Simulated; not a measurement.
# Ti₃Si seen along its three axes

Ti₃Si, tetragonal, space group P4₂/n (No. 86), with a = 10.126 Å and c = 5.069 Å. This is the relaxed structure, by r²SCAN.

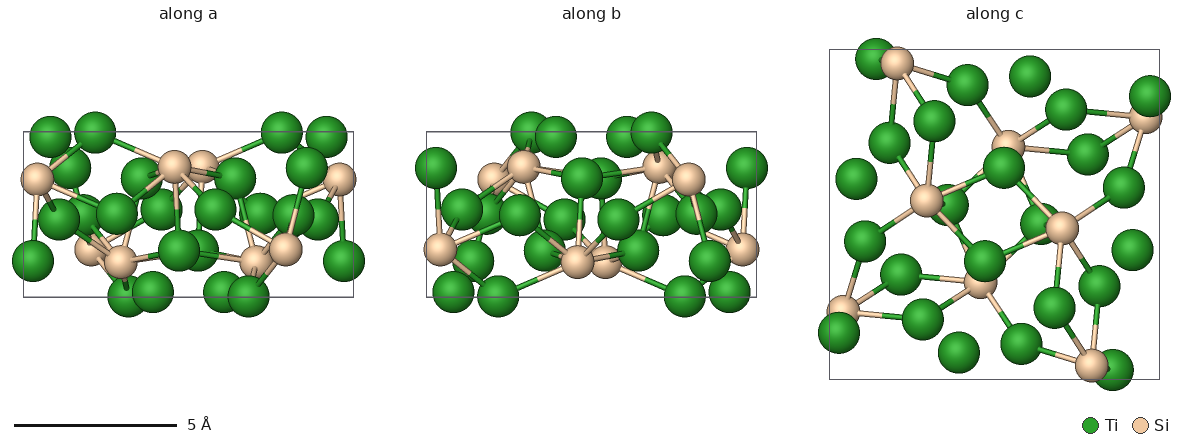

Down c the outline of the cell is a square, 10.13 Å on a side. The other two views show the cell's height c = 5.07 Å.

Whether Ti₃Si takes this structure at room conditions isn't tested here.

Cost of the run (cell relaxation, r2SCAN, Ti3Si, 32 atoms, k-mesh 4×4×8, cutoff 500 eV): 6.7 min of wall time on 4 threads of Arm Neoverse V1, shared host.
